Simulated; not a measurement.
# What other settings do to the phonons of LiMg (P4/mmm)

Wanted: the effect of changed and faulty phonon settings on LiMg (P4/mmm).

Method: DFT PBEsol, scalar-relativistic, plane waves, PAW.

### 1. Starting point

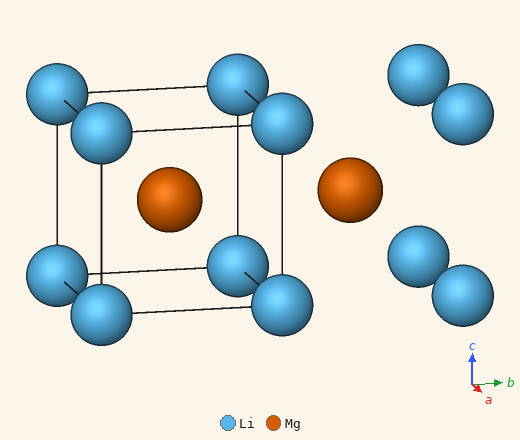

Start, viewed slightly off an axis; lithium blue, magnesium orange. 1×2×1 cells are drawn. Some periodic images of atoms are drawn too.

### 2. Modes at Γ

The cell comes from relaxations at this level that are not shown. The zone centre comes first: it holds the modes that light can see, as far as symmetry allows. No field response is asked, since the mesh shows no gap.

File input.yaml:

```yaml
crystal:
  lattice:
    - [3.4144931113, 0.0, 0.0]
    - [0.0, 3.4144931113, 0.0]
    - [0.0, 0.0, 3.4131204655]
  atoms:
    - { symbol: Li, position: [0.0, 0.0, 0.0] }
    - { symbol: Mg, position: [0.5, 0.5, 0.5] }
kpoints:
  mp_grid: { grid: [12, 12, 12] }
hamiltonian:
  xc: pbesol
scf:
  occupations: { method: methfessel_paxton, width: 0.15 }
output:
  eigenvalues: true
phonons:
  method: dfpt
```

Launch:

```console
$ dft run input.yaml --threads 4 --pin off --max-ram 7168MiB --backend cpu --events-out ev --progress --plain --runs-dir out
```

Numbers of over 12 decimals in the logs are rounded to 6 here.

The log of the run:

```text
zone centre: on kpoints.mp_grid the ground state, and the responses unless they are solved on pairs of k-points, stand on 343 of the mesh's 1728 k-points, reduced under 8 symmetry operations, with k and −k counted as one. Each operation leaves every solved displacement unchanged or reverses it
Engine: dft, aarch64-unknown-linux-gnu
Pseudopotentials: kind: paw
Pseudopotential: Li, paw, valence charge 3, recommended cutoff 420 eV (normal), Li.paw
Pseudopotential: Mg, paw, valence charge 10, recommended cutoff 420 eV (normal), Mg.paw
Functional definition: PBEsol
  exchange = pbesol_x
  correlation = pbesol_c
Crystal: 2 atoms, lattice volume = 39.793 Å³
Basis set: ecut = 420 eV, 751 PW (Γ), exchange–correlation on 48×48×48 points (8 copies of the dense FFT grid, shifted against one another)
Bands: 11, of which v1, the nominal top of the filled ones, is band 7 counted from 1 (6 counted from 0)
Symmetry: 16 space group operations
k-points: 343 of 1728 (irreducible under 8 space group operations)
Non-local potential: Li, projectors of the file, l = 0: 3, l = 1: 2, l = 2: 1
Non-local potential: Mg, projectors of the file, l = 0: 3, l = 1: 2, l = 2: 1
PAW form: soft (Blöchl's): semilocal exchange-correlation on the pseudo side does not see the compensation charge
PAW frozen core: Mg, regenerated for the run's functional, and the local potential with it (the file was generated under x = pbe(κ = 0.804, μ = 0.219515), c = pbe(β = 0.066725))
PAW one-centre angular grid: Li, 110 points (default); XC on 64 Gauss nodes
PAW one-centre angular grid: Mg, 110 points (default); XC on 64 Gauss nodes
Initial density: superposition of atomic densities (neutral atoms: chi_scale 0, normalization atom), corrected by the library's trained network
Initial wavefunctions: pseudopotential atomic-orbital guess
Functional: x = pbesol(κ = 0.804, μ = 0.123457), c = pbesol(β = 0.046)
SCF iter   1: F=—  HF=-2115.170653 eV  |F-HF|=—  |Δ(HF+E_count)|=         —  Δρ=1.73e-3  dr2=5.83e-4  ethr=1.77e-3  ⟨swp⟩=5.0  Hψ=22012  notcnv=0
preconditioner: auto → none  [insulator: Δε(μ)=0.113 eV  Ē_g=7.459 eV  σ=0.150 eV  W_gap=0.57  n_scr=6 (ndim 8)  ℏωp=10.2 eV  f_vac=0.000  D(μ)=0.74/eV (n_scr^D=0)  ε∞_Penn≈2.9]
SCF iter   2: F=—  HF=-2115.169420 eV  |F-HF|=—  |Δ(HF+E_count)|=   1.23e-3  S|Δr|=    0.00e0  Δρ=6.13e-4  dr2=7.97e-5  ethr=4.49e-6  ⟨swp⟩=2.9  Hψ=9058  notcnv=0
SCF iter   3: F=—  HF=-2115.169277 eV  |F-HF|=—  |Δ(HF+E_count)|=   1.43e-4  S|Δr|=    0.00e0  Δρ=9.26e-5  dr2=1.24e-6  ethr=6.13e-7  ⟨swp⟩=2.0  Hψ=5932  notcnv=0  defer=3
SCF iter   4: F=—  HF=-2115.169278 eV  |F-HF|=—  |Δ(HF+E_count)|=   6.21e-7  S|Δr|=    0.00e0  Δρ=9.75e-5  dr2=1.23e-6  ethr=9.55e-9  ⟨swp⟩=2.0  Hψ=5945  notcnv=0  defer=3
SCF iter   5: F=—  HF=-2115.169276 eV  |F-HF|=—  |Δ(HF+E_count)|=   1.75e-6  S|Δr|=    0.00e0  Δρ=1.05e-5  dr2=1.33e-8  ethr=9.48e-9  ⟨swp⟩=2.0  Hψ=5759  notcnv=0  defer=3
SCF iter   6: F=—  HF=-2115.169276 eV  |F-HF|=—  |Δ(HF+E_count)|=   2.10e-8  S|Δr|=    0.00e0  Δρ=5.99e-7  dr2=6.69e-11  ethr=1.02e-10  ⟨swp⟩=2.0  Hψ=5802  notcnv=0  defer=3
SCF iter   7: F=-2115.169276 eV  HF=-2115.169276 eV  |F-HF|=1.36e-12  |Δ(HF+E_count)|=  8.23e-11  S|Δr|=    0.00e0  Δρ=1.38e-8  dr2=4.95e-14  ethr=1.00e-12  ⟨swp⟩=5.8  Hψ=14738  notcnv=0
SCF 1 converged in 7 iterations: F = -2115.169276 eV  dr2 = 4.95e-14
  greatest PAW one-centre occupation: 1.000 electrons in one spin orbital (limit 2), on the Mg atom at site 1 (counted from 0), in its partial waves of l = 0
DFPT response loops at Γ: preconditioner auto → Kerker (q_TF=auto, 2.264 Å⁻¹) (partly filled bands, converged f_vac=0.000); β = 1.00, the filter's whole step (`scf.mixing.beta` (0.50) is not read by the response loops under this deck's `scf.mixing.preconditioner`; to damp them name `kerker` or `kerker_dos`, under which they read `scf.mixing.beta`, and type it under 1.00, their step now; both keys bind the ground state too); Broyden in place of MSR1
SCF converged after 7 iterations
Stability not checked: this state was not tested for a lower state beside it, because cold or Methfessel-Paxton smearing, or corrected tetrahedra, fill the levels in a way that the test cannot read (fill_not_monotonic; see scf.lower_state_search)
Free energy (F): -2115.169276 eV
Harris-Foulkes:  -2115.169276 eV  (|F-HF|=1.36e-12)
Internal energy: -2115.170584 eV  (E = F + TS)
E sigma→0 (E₀):  -2115.169603 eV
Entropy (-TS):   0.001308 eV (0.654 meV/atom)
Fermi energy:    3.786264 eV
--- Per-component energies (eV) ---
  E_band       = -454.097448
  E_kinetic    = 96.451805
  E_local      = -1838.620390  (includes V_loc(G=0)·N_el)
  E_nonlocal   = 63.296943
  E_hartree    = 656.530651
  E_xc         = -38.254164
  E_vxc        = -49.590579  (∫ρ·V_xc dr)
  E_paw        = -300.956147  (= ΣΔE_a)
  E_vpaw       = -38.696545  (= ΣTr[D̂ρ^β])
  E_aug_tail   = 0.000016  (compensation charges beyond the density's cutoff)
  E_ewald      = -753.678159
  E_core_change = 0.058862  (= ΣΔE_core)
  E_smearing   = 0.001308  (= −TS)
  E_closure    = -0.000000  (closes the sum)
  Σ components = -2115.169276   (vs F -2115.169276, Δ=0.00e0)
--- Band table (eV; the first three rows and the last of 343) ---
  k-point 0: bands = [... 3 lower, -38.6638, -38.6638, -1.8208, 8.8826, 8.8826, 8.8923, 9.6881, 9.6928]
  k-point 1: bands = [... 3 lower, -38.6638, -38.6638, -1.7423, 7.6044, 8.9627, 8.9627, 9.7738, 11.0075]
  k-point 2: bands = [... 3 lower, -38.6637, -38.6637, -1.5080, 6.0810, 9.2026, 9.2026, 10.0296, 12.5205]
  k-point 342: bands = [... 3 lower, -38.6702, -38.6702, 6.0842, 6.0845, 6.0845, 6.3998, 6.4017, 6.4017]
--- Phonons (Γ-DFPT): 4 representative perturbations + reference, on 343 of 1728 k-points (Σ response iterations 12) ---
  k mesh reduced under 8 symmetry operations, with k and −k counted as one. Each operation leaves every solved displacement unchanged or reverses it
  ASR residual: 1.949e-5 → 0.000e0 eV/Å²; symmetrization residual: 7.368e-7 eV/Å²
  ASR residual per site (eV/Å²): 9.00e-6 1.95e-5
  Γ frequencies (cm⁻¹): 0.00 0.00 0.00 324.60 324.68 324.68
  non-analytic LO–TO correction: not included (Born effective charges unavailable; polar crystals: no LO–TO splitting at Γ)
```

It took 9 s on 4 threads of Arm Neoverse V2, shared host; peak memory 0.62 GiB; 33 s of CPU time.

The column dr2 measures how far the density is from self-consistency, as an energy; F and HF (Harris–Foulkes) agree once it is small.

Numbers from this step:

```yaml
volume_per_atom: 19.90 Å³
gap_on_the_k_mesh: 0 eV
sum_rule_residual_before_enforcement: 1.95e-5 eV/Å²
point_group: 4/mmm
highest_optical_mode_at_the_zone_centre_no_lo_to_term: 324.7 cm⁻¹
lowest_optical_zone_centre_mode: 324.6 cm⁻¹
```

Patterns of degenerate modes are one choice out of their space. Modes at Γ, with each element's share of the kinetic energy:

```
mode  frequency (cm⁻¹)  symmetry  Li %  Mg %
   1               0.0  acoustic    22    78
   2               0.0  acoustic    22    78
   3               0.0  acoustic    22    78
   4             324.6       A2u    78    22
   5             324.7        Eu    78    22
   6             324.7        Eu    78    22
```

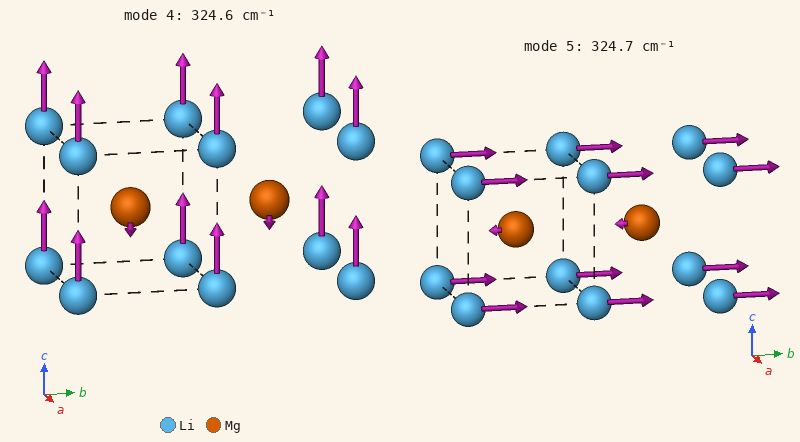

Displacement patterns of modes 4 and 5 at Γ; arrows are exaggerated. 1×2×1 cells are drawn. Some periodic images of atoms are drawn too.

Before it was imposed, the acoustic sum rule was missed by 1.9e-5 eV/Å². Small misses are needed for a sound result but don't prove that mesh and cutoff are converged. The lowest optical mode is real, 325 cm⁻¹.

### 3. The dispersion

Stability and thermal properties need the whole zone. Linear response on a 4×4×4 q mesh gives force constants as far as a supercell of that size would.

input.yaml, the sections that differ from step 2:

```yaml
phonons:
  method: dfpt
  qmesh: [4, 4, 4]
  temperatures: { t_max: 1000, t_step: 50 }
  qpath:
    path:
      - [[0.0, 0.0, 0.0], [0.0, 0.5, 0.0], [0.5, 0.5, 0.0], [0.0, 0.0, 0.0], [0.0, 0.0, 0.5], [0.0, 0.5, 0.5], [0.5, 0.5, 0.5], [0.0, 0.0, 0.5]]
      - [[0.0, 0.5, 0.0], [0.0, 0.5, 0.5]]
      - [[0.5, 0.5, 0.0], [0.5, 0.5, 0.5]]
    npoints: 10
# crystal, kpoints, hamiltonian, scf, output: as in step 2
```

The log of the run:

```text
[...]
Crystal: 2 atoms, lattice volume = 39.793 Å³
Basis set: ecut = 420 eV, 751 PW (Γ), exchange–correlation on 48×48×48 points (8 copies of the dense FFT grid, shifted against one another)
Bands: 11, of which v1, the nominal top of the filled ones, is band 7 counted from 1 (6 counted from 0)
Symmetry: 16 space group operations
k-points: 196 of 1728
[...]
SCF iter   1: F=—  HF=-2115.170651 eV  |F-HF|=—  |Δ(HF+E_count)|=         —  Δρ=1.73e-3  dr2=5.85e-4  ethr=1.77e-3  ⟨swp⟩=5.0  Hψ=12576  notcnv=0
[...]
SCF iter   7: F=-2115.169276 eV  HF=-2115.169276 eV  |F-HF|=4.55e-13  |Δ(HF+E_count)|=  9.69e-11  S|Δr|=    0.00e0  Δρ=1.45e-8  dr2=6.52e-14  ethr=1.00e-12  ⟨swp⟩=5.8  Hψ=8387  notcnv=0
SCF 1 converged in 7 iterations: F = -2115.169276 eV  dr2 = 6.52e-14
[...]
phonons: the bands overlap, so this run is a metal and interpolates without the dipole-dipole term. If the crystal is really an insulator or semiconductor, its LO-TO splitting is missing
NSCF: frozen V_eff on 196 k-points
WARN: eigensolver did not converge in 3 slots of this pass, the one above among them; of largest residual over every band (k=48): 1 band(s) unlocked (lowest unlocked band 10, counted from 0; max residual 4.34e-4 eV among the unlocked bands, 4.34e-4 eV over every band); of lowest unlocked band (k=28): band 10
[...]
DFPT response loops at q = (0, 0, 0) (fractional): preconditioner auto → Kerker (q_TF=auto, 2.264 Å⁻¹) (partly filled bands, converged f_vac=0.000); β = 1.00, the filter's whole step (`scf.mixing.beta` (0.50) is not read by the response loops under this deck's `scf.mixing.preconditioner`; to damp them name `kerker` or `kerker_dos`, under which they read `scf.mixing.beta`, and type it under 1.00, their step now; both keys bind the ground state too); Broyden in place of MSR1
[...]
SCF converged after 7 iterations
[...]
Free energy (F): -2115.169276 eV
[...]
Internal energy: -2115.170584 eV  (E = F + TS)
E sigma→0 (E₀):  -2115.169603 eV
Entropy (-TS):   0.001308 eV (0.654 meV/atom)
Fermi energy:    3.786264 eV
[...]
--- Band table (eV; the first three rows and the last of 196) ---
  k-point 0: bands = [... 3 lower, -38.6638, -38.6638, -1.8208, 8.8826, 8.8826, 8.8923, 9.6881, 9.6928]
  k-point 1: bands = [... 3 lower, -38.6638, -38.6638, -1.7423, 7.6044, 8.9627, 8.9627, 9.7738, 11.0075]
  k-point 2: bands = [... 3 lower, -38.6637, -38.6637, -1.5080, 6.0810, 9.2026, 9.2026, 10.0296, 12.5205]
  k-point 195: bands = [... 3 lower, -38.6702, -38.6702, 6.0842, 6.0845, 6.0845, 6.3998, 6.4017, 6.4017]
--- Phonons (Γ-DFPT): 4 representative perturbations + reference (Σ response iterations 12) ---
  ASR residual: 1.565e-5 → 0.000e0 eV/Å²; symmetrization residual: 7.330e-7 eV/Å²
  ASR residual per site (eV/Å²): 8.75e-6 1.56e-5
  Γ frequencies (cm⁻¹): 0.00 0.00 0.00 324.60 324.68 324.68
--- Phonons (arbitrary-q DFPT): 18 irreducible q on the 4×4×4 mesh ---
  q = [0.0000, 0.0000, 0.0000] (star 1, of the zone-centre solve; hermiticity 7.01e-7, symmetrization 1.41e-12): -0.00 -0.00 0.00 324.60 324.68 324.68
  q = [0.0000, 0.0000, 0.2500] (star 2, 4 solved perturbations in 1848 linear systems a pass and spin channel, the states on 588 of 1728 k-point pairs; hermiticity 8.41e-7, symmetrization 3.56e-13): 107.31 107.31 113.01 308.47 316.25 316.25
[...]
q = [0.0000, 0.2500, 0.0000] (star 4, 6 solved perturbations on 588 of 1728 k-point pairs; hermiticity 8.98e-7, symmetrization 4.78e-14): 107.28 107.35 112.81 308.54 316.17 316.27
[...]
sum rule: each row above includes the acoustic sum rule's correction from the zone centre's row sums; it moved no ω² by more than (0.59 cm⁻¹)²
  mesh force constants: q→R imaginary residual 3.07e-18; ASR residual 1.565e-5 → 0.000e0 eV/Å²; symmetrization residual 1.332e-15 eV/Å²
  interpolated dispersion: 93 rows × 6 modes
  density of states and harmonic sums: on the 20×20×20 q-mesh, interpolated from the force constants of a 4×4×4 supercell (no non-analytic term)
  largest difference from the sums on the solved wave vectors: F 1.13e-2 eV, S 1.53e-5 and C_V 4.01e-6 eV/K
  zero-point energy: 0.081642 eV/cell   skipped modes (ω ≤ 0): 3   left out of the sums: 6.25e-5 of the cell's modes: C_V's classical limit lies that fraction below 3 k_B per atom; for a crystal, a wire or a layer, F and S can be off by more, and a phonons.interpolated_qmesh denser along its periods is the remedy for the sampling
```

Wall time 4.3 min (4 threads); peak memory 1.7 GiB; 17 min of CPU time.

This step gave:

```yaml
sum_rule_residual_before_enforcement: 1.56e-5 eV/Å²
lowest_frequency_on_the_path: 0 cm⁻¹
highest_frequency_on_the_path_or_at_a_solved_wavevector: 328.6 cm⁻¹
mean_frequency: 219.5 cm⁻¹
debye_temperature_second_moment: 442 K
logarithmic_mean_frequency: 198 cm⁻¹
lowest_mode_on_the_q_mesh_acoustic_modes_at_gamma_apart: 70.91 cm⁻¹
zero_point_energy_per_atom: 40.82 meV
heat_capacity_at_300_k: 22.48 J/(mol atoms K)
vibrational_entropy_at_300_k: 27.52 J/(mol atoms K)
edges_of_the_widest_gap_between_branches_on_path_and_mesh: 187.1, 277.7 cm⁻¹
```

Frequencies (cm⁻¹) solved at each irreducible wavevector; negative means imaginary. Frequencies by wavevector, by row:

```csv
q in reciprocal lattice units,star,mode 1,mode 2,mode 3,mode 4,mode 5,mode 6
0 0 0,1,0,0,0,324.6,324.7,324.7
0 0 0.25,2,107.3,107.3,113,308.5,316.2,316.2
0 0 -0.5,1,155.8,155.8,156.4,277.8,304.9,304.9
0 0.25 0,4,107.3,107.3,112.8,308.5,316.2,316.3
0 0.25 0.25,8,71.1,132.8,151.8,290.6,308.1,323
0 0.25 -0.5,4,115.6,126.3,157.1,301.2,311.9,312.6
0 -0.5 0,2,155.7,155.8,156.2,277.7,304.9,305
0 -0.5 0.25,4,115.6,126,157.1,301.2,311.8,312.5
0 -0.5 -0.5,2,99,99.3,159.8,302.3,328.6,328.6
0.25 0.25 0,4,70.9,132.7,151.8,290.6,307.9,323.1
0.25 0.25 0.25,8,127.2,127.3,143.5,296.7,312.3,312.4
0.25 0.25 -0.5,4,119.6,135.9,165.3,296.4,310.6,313.3
0.25 -0.5 0,4,115.5,126,157,301.1,311.9,312.6
0.25 -0.5 0.25,8,119.6,135.7,165.4,296.4,310.5,313.3
0.25 -0.5 -0.5,4,142.7,142.9,161.6,294.9,314.8,314.9
-0.5 -0.5 0,1,98.9,98.9,159.7,302.1,328.6,328.6
-0.5 -0.5 0.25,2,142.6,142.6,161.7,294.9,314.8,314.8
-0.5 -0.5 -0.5,1,186.9,186.9,187.1,307.2,307.2,307.3
```

Symmetry leaves 18 wavevectors to solve. The lowest mode among them, the acoustic zeros apart, lies at q = (0.25, 0.25, 0) and is real, 70.9 cm⁻¹.

### 4. Test: Fermi-Dirac smearing 1 eV

The change under test: Fermi-Dirac smearing 1 eV. Smearing changes how the states near the Fermi level or the gap screen a displacement. Against the base run the input also has a 2×2×2 q mesh and a cap on SCF iterations.

Changes to input.yaml since step 3:

```diff
@@ -13,3 +13,4 @@
 scf:
-  occupations: { method: methfessel_paxton, width: 0.15 }
+  occupations: { method: fermi_dirac, width: 1.0 }
+  max_iter: 70
 output:
@@ -18,3 +19,3 @@
   method: dfpt
-  qmesh: [4, 4, 4]
+  qmesh: [2, 2, 2]
   temperatures: { t_max: 1000, t_step: 50 }
```

The log of the run:

```text
band count auto-derived: 16 (N_el = 13.0; filled up to band 7; 11 by the electrons, moments and atoms)
[...]
Crystal: 2 atoms, lattice volume = 39.793 Å³
Basis set: ecut = 420 eV, 751 PW (Γ), exchange–correlation on 48×48×48 points (8 copies of the dense FFT grid, shifted against one another)
Bands: 16, of which v1, the nominal top of the filled ones, is band 7 counted from 1 (6 counted from 0)
Symmetry: 16 space group operations
k-points: 196 of 1728
[...]
SCF iter   1: F=—  HF=-2116.387633 eV  |F-HF|=—  |Δ(HF+E_count)|=         —  Δρ=1.90e-3  dr2=5.70e-4  ethr=1.77e-3  ⟨swp⟩=4.9  Hψ=14788  notcnv=0
[...]
SCF iter   7: F=-2116.386225 eV  HF=-2116.386225 eV  |F-HF|=6.82e-12  |Δ(HF+E_count)|=  2.16e-10  Δρ=1.48e-7  dr2=3.61e-12  ethr=1.00e-12  ⟨swp⟩=4.5  Hψ=12362  notcnv=0
SCF 1 converged in 7 iterations: F = -2116.386225 eV  dr2 = 3.61e-12
[...]
SCF converged after 7 iterations
Free energy (F): -2116.386225 eV
[...]
Internal energy: -2114.035494 eV  (E = F + TS)
E sigma→0 (E₀):  -2115.210859 eV
Entropy (-TS):   -2.350731 eV (-1175.366 meV/atom)
Fermi energy:    3.808577 eV
[...]
--- Band table (eV; the first three rows and the last of 196) ---
  k-point 0: bands = [... 3 lower, -38.6509, -38.6509, -1.8204, 8.8823, 8.8823, 8.8920, 9.6888, 9.6935, ... 5 higher]
  k-point 1: bands = [... 3 lower, -38.6509, -38.6509, -1.7419, 7.6045, 8.9625, 8.9625, 9.7745, 11.0078, ... 5 higher]
  k-point 2: bands = [... 3 lower, -38.6508, -38.6508, -1.5077, 6.0811, 9.2023, 9.2023, 10.0304, 12.5209, ... 5 higher]
  k-point 195: bands = [... 3 lower, -38.6572, -38.6572, 6.0839, 6.0842, 6.0842, 6.4005, 6.4024, 6.4024, ... 5 higher]
[...]
ASR residual: 2.557e-4 → 0.000e0 eV/Å²; symmetrization residual: 9.143e-8 eV/Å²
  ASR residual per site (eV/Å²): 2.56e-4 7.80e-5
  Γ frequencies (cm⁻¹): 0.00 0.00 0.00 317.09 317.17 317.17
--- Phonons (arbitrary-q DFPT): 6 irreducible q on the 2×2×2 mesh ---
[...]
interpolated dispersion: 93 rows × 6 modes
[...]
```

The job ended after 68 s (4 threads; peak memory 0.76 GiB).

The run finished. A setting was moved off its sound value on purpose, so it serves as a test and not as the result.

The fault put into the input: a smearing of electronvolts.

(Part 1 of 2 ends here.)

[Logs are printed without paths, hosts, clocks, repeated set-up lines and the standing remarks that a program may print on its own settings, such as how far it seeks lower states.]

[Hosts, paths, dates, database ids (printed as entryN), source tags and the programs' standing remarks are cut or masked in the printed files.]
